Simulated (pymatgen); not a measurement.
# Which structure gives this powder pattern?

A compound of boron and phosphorus in the ratio 1 : 1, with a density of 2.97 g/cm³, gives this powder pattern with Mo Kα radiation (0.7107 Å). What is its structure?

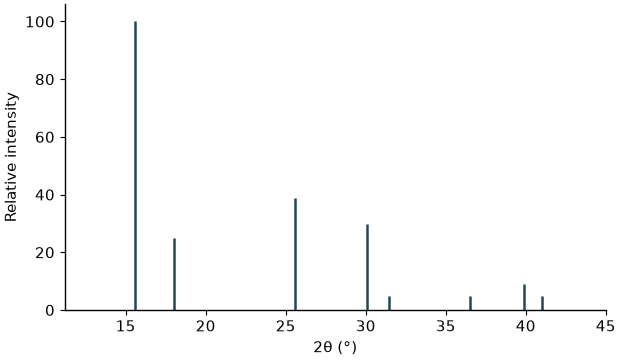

## Solution

1. With Mo Kα radiation (0.7107 Å) the first seven lines stand at 2θ = 15.59°, 18.02°, 25.59°, 30.11°, 31.48°, 36.51° and 39.92°. Their sin² θ stand to each other as 3, 4, 8, 11, 12, 16 and 19, sums of three squares. Only lines with all indices odd or all even occur, so the lattice is face-centred cubic, with a = 4.538 Å.
2. A formula unit weighs 41.8 g/mol. With the density of 2.97 g/cm³ the cell holds ρa³N_A/M = 4.00 of them, so four.
3. Four boron atoms on a face-centred lattice leave two likely places for the four phosphorus atoms: halfway along the edges (rock salt) or at a quarter of the cell's diagonals (zinc blende). In rock salt the two kinds scatter in phase for (200) and in opposite phase for (111); in zinc blende it is (200) that they weaken. Counting electrons, (200) should have about 2.2 times the intensity of (111) in rock salt and 0.22 times in zinc blende. The pattern shows 0.25, so it is zinc blende.

BP has the zinc blende structure, space group F4̄3m, a = 4.538 Å. Each atom has four neighbours of the other kind at √3a/4 = 1.97 Å. (The pattern is a simulation.)

Cost of the run (pymatgen, X-ray powder pattern, BP): 1.7 s of wall time on 1 thread of Arm Neoverse V1, shared host.
